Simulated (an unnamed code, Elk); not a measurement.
**SnSe (model structure): what the settings do to the optical spectrum**

Settings are changed, step by step, from a base run on SnSe (model structure). The cell was made here by substitution or stacking, whether or not such a phase is known. The cell is first relaxed with the unnamed code.

Main program and level: Elk 11.2.3 (patched build); DFT, PBE, all-electron APW+lo, Dirac cores, scalar-relativistic bands, independent-particle optical response without local fields.

**1. The starting structure**

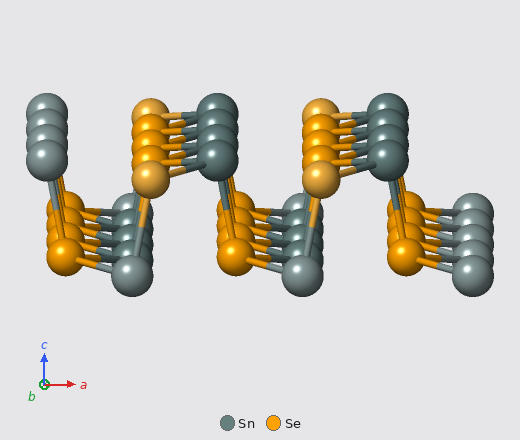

The starting structure, seen nearly edge on (tin teal, selenium orange). 2×3×1 cells are drawn. Some periodic images of atoms are drawn too.

The cell holds 4 atoms: 2 Sn and 2 Se. Its edges and angles: a = 4.692 Å, b = 4.092 Å, c = 29.764 Å, α = 90.0°, β = 90.0°, γ = 90.0°. All Ge replaced by Sn in a single layer of GeSe. Vacuum lies along c. The height across the vacuum is the one that the program set for its solve, not the one typed.

Structure file:

```cif
data_structure
_symmetry_space_group_name_H-M 'P 1'
_symmetry_Int_Tables_number 1
_cell_length_a 4.6921
_cell_length_b 4.0922
_cell_length_c 29.7643
_cell_angle_alpha 90.000
_cell_angle_beta 90.000
_cell_angle_gamma 90.000
_cell_volume 571.50
loop_
_atom_site_label
_atom_site_type_symbol
_atom_site_fract_x
_atom_site_fract_y
_atom_site_fract_z
_atom_site_occupancy
Sn1 Sn 0.89100 0.00000 0.36564 1
Sn2 Sn 0.39100 0.50000 0.26545 1
Se3 Se 0.00000 0.00000 0.27593 1
Se4 Se 0.50000 0.50000 0.35515 1
```

**2. Relaxation**

The structure was built or cut out here, so it is relaxed before any spectrum is computed.

This step: DFT, PBE, plane-wave PAW, default files, scalar-relativistic, relaxation (unnamed code).

input.yaml reads:

```yaml
crystal:
  lattice:
    - [4.692075, 0.0, 0.0]
    - [0.0, 4.092175, 0.0]
    - [0.0, 0.0, 18.78382]
  atoms:
    - { symbol: Sn, position: [0.891, 0.0, 0.57938127] }
    - { symbol: Sn, position: [0.391, 0.5, 0.42061873] }
    - { symbol: Se, position: [0.0, 0.0, 0.43723341] }
    - { symbol: Se, position: [0.5, 0.5, 0.56276659] }
  periodic: [true, true, false]
kpoints:
  mp_grid: { grid: [5, 6, 1] }
scf:
  occupations: { method: fermi_dirac, width: 0.05 }
hamiltonian:
  xc: pbe
output:
  forces: true
  stress: true
relax:
  f_tol: 0.02
  max_steps: 50
  cell: {}
```

On the command line:

```sh
> dft run input.yaml --threads 2 --pin off --max-ram 5120MiB --backend cpu --events-out ev --progress --plain --runs-dir out
```

Numbers of over 12 decimals in the logs are rounded to 6 here.

The log of the run:

```text
[...]
F+E_penalty+E_count = -22988.15458763 eV   max|allowed force component| = 1.958e-3 eV/Å   (the final SCF, on the basis selected at the relaxed cell)
  cell:  # Å, volume = 563.5847 Å³
    - [4.414622, 0.0, 0.0]
    - [0.0, 4.289133, 0.0]
    - [0.0, 0.0, 29.764334]
  atoms:
    - { symbol: Sn, position: [0.916634, 0, 0.361833] }
    - { symbol: Sn, position: [0.416634, 0.500000, 0.269252] }
    - { symbol: Se, position: [-0.025634, 0, 0.270605] }
    - { symbol: Se, position: [0.474366, 0.500000, 0.360480] }
[key lines of the parts left out:]
SCF converged after 7 iterations
Free energy (F): -22988.154588 eV
Fermi energy:    -3.871337 eV
P = ½ c Tr σ = -0.0009 N/m
```

It took 44 s on 2 threads of Intel Xeon 6975P-C (Granite Rapids), shared host; peak memory 0.81 GiB.

With the open boundary the program solves in a cell lengthened to 29.8 Å along the normal; volumes below are of that cell.

Step by step:

| step | energy less that of the first step (eV) | largest force component (eV/Å) | volume (Å³) |
| --- | --- | --- | --- |
| 1 | 0.0000 | 0.2218 | 571.50 |
| 2 | -0.0290 | 0.1982 | 578.11 |
| 3 | -0.0016 | 0.2064 | 582.04 |
| 4 | -0.0441 | 0.0317 | 578.17 |
| 5 | -0.0581 | 0.0420 | 571.18 |
| 6 | -0.0646 | 0.0429 | 560.09 |
| 7 | -0.0661 | 0.0080 | 564.17 |
| 8 | -0.0663 | 0.0020 | 563.58 |
| 9* | -0.0662 | 0.0020 | 563.58 |

Relaxation steps marked * repeat the geometry before them on a plane-wave basis chosen anew for their cell, so energy and pressure can jump there. Relaxation step 3 was tried and not accepted.

Forces are held to the 4 operations that the run works with; a distortion that breaks them can't arise in this run.

| cell as run | before | after | change |
| --- | --- | --- | --- |
| a (Å) | 4.692 | 4.415 | -5.9 % |
| b (Å) | 4.092 | 4.289 | +4.8 % |

The atoms that moved most (Å, along periodic axes as changes of fractional coordinates times the final cell, across vacuum about the mean position):

| atom | dx | dy | dz | length |
| --- | --- | --- | --- | --- |
| Se3 | -0.113 | 0.000 | -0.159 | 0.195 |
| Se4 | -0.113 | 0.000 | 0.159 | 0.195 |
| Sn2 | 0.113 | 0.000 | 0.113 | 0.160 |
| Sn1 | 0.113 | 0.000 | -0.113 | 0.160 |

Final coordinates:

```xyz
4
Lattice="4.4146 0.0000 0.0000 0.0000 4.2891 0.0000 0.0000 0.0000 29.7643" Properties=species:S:1:pos:R:3
Sn    4.0466    0.0000   10.7697
Sn    1.8393    2.1446    8.0141
Se   -0.1132    0.0000    8.0544
Se    2.0941    2.1446   10.7294
```

The relaxation ends with a largest force component of 0.0020 eV/Å.

**3. Ground state**

First the ground state: is it a metal or has it a gap?

This step: DFT, PBE, all-electron APW+lo, Dirac cores, scalar-relativistic bands, ground state (Elk 11.2.3 (patched build)).

The cell differs from the one that the last finished run ended in (c 29.764 → 18.784 Å).

elk.in reads:

```
tasks
  0
  120

xctype
  20

nempty
  12

lorbcnd
  .true.

rgkmax
  7.0

swidth
  0.0018375

maxscl
  100

epsengy
  1e-05

sppath
  './'

avec
  8.342425994435 0.000000000000 0.000000000000
  0.000000000000 8.105286446635 0.000000000000
  0.000000000000 0.000000000000 35.496275374268

atoms
  2
  'Sn.in'
  2
  0.916633929700 0.000000000000 0.573350775700   0.000 0.000 0.000
  0.416633929700 0.500000000000 0.426649224300   0.000 0.000 0.000
  'Se.in'
  2
  0.974366070300 1.000000000000 0.428793361400   0.000 0.000 0.000
  0.474366070300 0.500000000000 0.571206638600   0.000 0.000 0.000

ngridk
  7 8 1

vkloff
  0.5000 0.5000 0.0000
```

On the command line:

```sh
> OMP_NUM_THREADS=2 elk
```

The log of the run:

```text
┌─────────────────────────┐
│ Elk code version 11.2.3 │
└─────────────────────────┘

All units are atomic (Hartree, Bohr, etc.)

┌─────────────────────────────────────────────────┐
│ Ground-state run starting from atomic densities │
└─────────────────────────────────────────────────┘

Lattice vectors :
   8.342425994       0.000000000       0.000000000
   0.000000000       8.105286447       0.000000000
   0.000000000       0.000000000       35.49627537

Reciprocal lattice vectors :
  0.7531604489       0.000000000       0.000000000
[...]
valence                     :    72.00000000
 interstitial                :    7.167692201
 muffin-tins (core leakage)
  species : 1 (Sn)
[...]
species : 2 (Se)
   atom 1                    :    32.45150135     (  0.5790395526E-04)
   atom 2                    :    32.45150135     (  0.5790395526E-04)
 total in muffin-tins        :    160.8323078
 total calculated charge     :    168.0002199
 total charge                :    168.0000000
 error                       :   0.2198804710E-03

┌──────────────────────────────┐
│ Self-consistent loop stopped │
└──────────────────────────────┘

Wrote STATE.OUT
[key lines of the parts left out:]
total energy                :     -17218.685107638
```

Read-outs, printed or worked out from the files:

* total energy: -17219 Ha
* Fermi energy: -1.040 eV
* DOS at the Fermi level: 3.85e-6 states/eV/cell
* gap on the k-mesh: 1.471 eV
* direct gap on the mesh: 1.526 eV

There is a gap, 1.47 eV on this mesh (points off the mesh can give less), so no carriers' term is needed.

**4. Independent particles**

With the density converged, the vertical transitions are summed over the zone.

This step: DFT, PBE, all-electron APW+lo, Dirac cores, scalar-relativistic bands, independent-particle optical response without local fields (Elk 11.2.3 (patched build)).

Edit elk.in of step 3 so:

```diff
@@ -1,4 +1,7 @@
 tasks
-  0
-  120
+  121
+
+optcomp
+  1 1
+  3 3
 
@@ -17,9 +20,7 @@
 swidth
-  0.0018375
+  0.0036749
 
-maxscl
-  100
-
-epsengy
-  1e-05
+wplot
+  400 100 0
+  0.0 0.91873
```

On the command line:

```sh
> OMP_NUM_THREADS=2 elk
```

The log of the run:

```text
┌─────────────────────────────────┐
│ Elk code version 11.2.3 started │
└─────────────────────────────────┘

Info(readinput): the functional depends on the density's gradient
 muffin-tin radial points multiplied by    2.00000
 (not where nrmtscf is given)

┌────────────────────┐
│ Current task : 121 │
└────────────────────┘

Info(findsymcrys): atomic basis shift (lattice) :
  0.8336607030E-01   0.000000000      0.4266492243
See GEOMETRY.OUT for new atomic positions

Info(dielectric):
 dielectric tensor written to EPSILON_ij.OUT
 optical conductivity written to SIGMA_ij.OUT
 for components
  i = 1, j = 1
  i = 3, j = 3

┌──────────────────┐
│ Elk code stopped │
└──────────────────┘
```

Read-outs, printed or worked out from the files:

| Property | Result |
| --- | --- |
| static polarisability along x | 10.44 Å |

The absorbance of the free sheet, E ∥ x has structure finer than the step of the table below, so its rows give means over 0.5 eV, whole bins alone (the curve runs from 0 to 15.4 eV). Peaks (eV: height): 1.56: 14.8, 2.00: 29.5, 3.19: 21.6, 4.19: 11.6, 6.50: 10.4, 7.69: 10.1.

Sum at mesh points, not converged in k; values under the direct gap are tails of Lorentzian lines. Table of absorbance of the free sheet, E ∥ x by photon energy; means over each step:

| photon energy (eV) | absorbance of the free sheet, E ∥ x (%) |
| --- | --- |
| 0.5 | 0.100 |
| 1.0 | 0.777 |
| 1.5 | 9.09 |
| 2.0 | 18.8 |
| 2.5 | 13.1 |
| 3.0 | 18.7 |
| 3.5 | 11.9 |
| 4.0 | 9.23 |
| 4.5 | 6.66 |
| 5.0 | 6.33 |
| 5.5 | 5.98 |
| 6.0 | 5.08 |
| 6.5 | 8.02 |
| 7.0 | 5.73 |
| 7.5 | 8.66 |
| 8.0 | 8.59 |
| 8.5 | 7.19 |
| 9.0 | 6.22 |
| 9.5 | 4.74 |
| 10.0 | 4.44 |
| 10.5 | 4.02 |
| 11.0 | 3.97 |
| 11.5 | 3.38 |
| 12.0 | 2.87 |
| 12.5 | 2.44 |
| 13.0 | 2.27 |
| 13.5 | 2.18 |
| 14.0 | 2.06 |
| 14.5 | 1.85 |
| 15.0 | 2.00 |

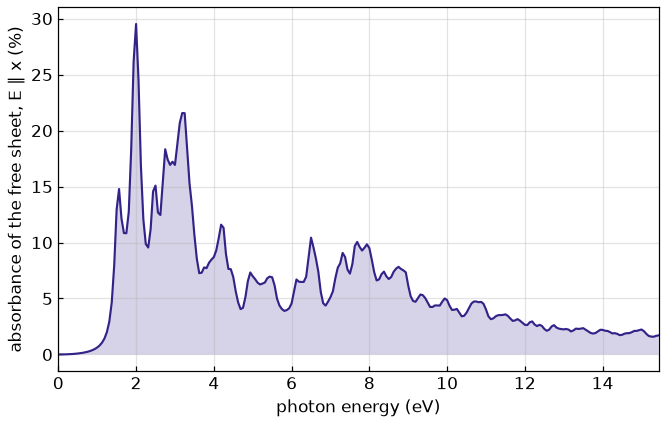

Absorbance of the free sheet, E ∥ x, plotted against photon energy.

**5. RPA with local fields**

Local fields let the induced charge screen the field inside the cell, which as a rule lowers ε, most along directions where the density is uneven.

This step: DFT, PBE, all-electron APW+lo, Dirac cores, scalar-relativistic bands, RPA, optical limit (Elk 11.2.3 (patched build)).

Edit elk.in of step 4 so:

```diff
@@ -1,3 +1,9 @@
 tasks
-  121
+  320
+
+fxctype
+  1
+
+gmaxrf
+  2
```

On the command line:

```sh
> OMP_NUM_THREADS=2 elk
```

The log of the run:

```text

```

The run was cut off at its time limit.

**6. Broadening, 0.05 eV**

Only the lines' width or shape changes, not the transitions.

This step: DFT, PBE, all-electron APW+lo, Dirac cores, scalar-relativistic bands, independent-particle optical response without local fields (Elk 11.2.3 (patched build)).

Edit elk.in of step 5 so:

```diff
@@ -1,9 +1,3 @@
 tasks
-  320
-
-fxctype
-  1
-
-gmaxrf
-  2
+  121
 
@@ -26,3 +20,3 @@
 swidth
-  0.0036749
+  0.0018375
```

On the command line:

```sh
> OMP_NUM_THREADS=2 elk
```

The log of the run:

```text
┌─────────────────────────────────┐
│ Elk code version 11.2.3 started │
└─────────────────────────────────┘

Info(readinput): the functional depends on the density's gradient
 muffin-tin radial points multiplied by    2.00000
 (not where nrmtscf is given)

┌────────────────────┐
│ Current task : 121 │
└────────────────────┘

Info(findsymcrys): atomic basis shift (lattice) :
  0.8336607030E-01   0.000000000      0.4266492243
See GEOMETRY.OUT for new atomic positions

Info(dielectric):
 dielectric tensor written to EPSILON_ij.OUT
 optical conductivity written to SIGMA_ij.OUT
 for components
  i = 1, j = 1
  i = 3, j = 3

┌──────────────────┐
│ Elk code stopped │
└──────────────────┘
```

This step gave:

| Item | Value |
| --- | --- |
| static polarisability along x | 10.46 Å |

The absorbance of the free sheet has structure finer than the step of the table below, so its rows give means over 0.5 eV, whole bins alone (the curve runs from 0 to 15.4 eV). Peaks (eV: height): base run 1.56: 14.8, 2.00: 29.5, 3.19: 21.6, 4.19: 11.6, 6.50: 10.4, 7.69: 10.1; broadening, 0.05 eV 1.56: 20.6, 2.00: 38.5, 2.50: 17.8, 2.75: 23.8, 3.25: 26.4, 4.25: 14.4, 6.50: 14.7.

The runs together. Absorbance of the free sheet against photon energy; means over each step:

| photon energy (eV) | base run (%) | broadening, 0.05 eV (%) |
| --- | --- | --- |
| 0.5 | 0.100 | 0.0505 |
| 1.0 | 0.777 | 0.403 |
| 1.5 | 9.09 | 9.03 |
| 2.0 | 18.8 | 18.3 |
| 2.5 | 13.1 | 12.2 |
| 3.0 | 18.7 | 19.6 |
| 3.5 | 11.9 | 11.1 |
| 4.0 | 9.23 | 9.34 |
| 4.5 | 6.66 | 6.00 |
| 5.0 | 6.33 | 6.25 |
| 5.5 | 5.98 | 5.92 |
| 6.0 | 5.08 | 4.77 |
| 6.5 | 8.02 | 8.38 |
| 7.0 | 5.73 | 5.12 |
| 7.5 | 8.66 | 8.95 |
| 8.0 | 8.59 | 8.61 |
| 8.5 | 7.19 | 7.22 |
| 9.0 | 6.22 | 6.13 |
| 9.5 | 4.74 | 4.70 |
| 10.0 | 4.44 | 4.42 |
| 10.5 | 4.02 | 3.92 |
| 11.0 | 3.97 | 3.93 |
| 11.5 | 3.38 | 3.36 |
| 12.0 | 2.87 | 2.87 |
| 12.5 | 2.44 | 2.34 |
| 13.0 | 2.27 | 2.19 |
| 13.5 | 2.18 | 2.17 |
| 14.0 | 2.06 | 2.03 |
| 14.5 | 1.85 | 1.78 |
| 15.0 | 2.00 | 2.01 |

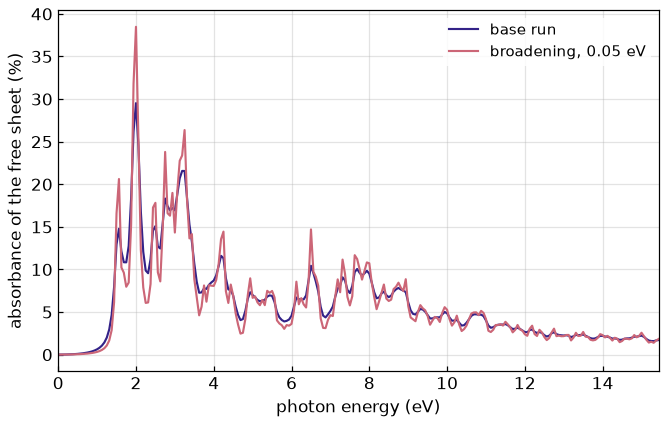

Absorbance of the free sheet, plotted against photon energy.

The static polarisability hardly moves (10.44 to 10.46 Å).

**7. What came out**

```yaml
static_polarisability_along_x: 10.4 Å
```

In words: The static polarisability changes by under 1 % in “broadening, 0.05 eV”. On the mesh the gap is 1.47 eV and the least direct gap 1.53 eV, so on this mesh the band edges lie at different points. Excitons and phonon-assisted transitions are missing, and so are local fields; PBE gaps are as a rule too small, which pulls the onset down and the polarisability up. Spin-orbit coupling is left out although heavy atoms are present. The curves end at 15 eV, about where the summed bands run out. In the base run the cell is 18.8 Å high, and the in-plane polarisability is (ε − 1) times that height over 4π; a run in another cell uses its own height. In the base run the sum runs over mesh points 0.20 Å⁻¹ apart with no interpolation, so peaks are partly noise of the mesh and static values carry its error. The mesh is shifted off Γ, so gaps read from it can miss the band edges. Besides steps told in other documents, this task had 4 steps that ran out of time; those not told in a step above aren't shown.

[Machine, clock and banner lines and Python warnings are left out of the logs.]

[Logs are printed without paths, hosts, clocks, repeated set-up lines and the standing remarks that a program may print on its own settings, such as how far it seeks lower states.]

[Hosts, paths, dates, database ids (printed as entryN), source tags and the programs' standing remarks are cut or masked in the printed files.]
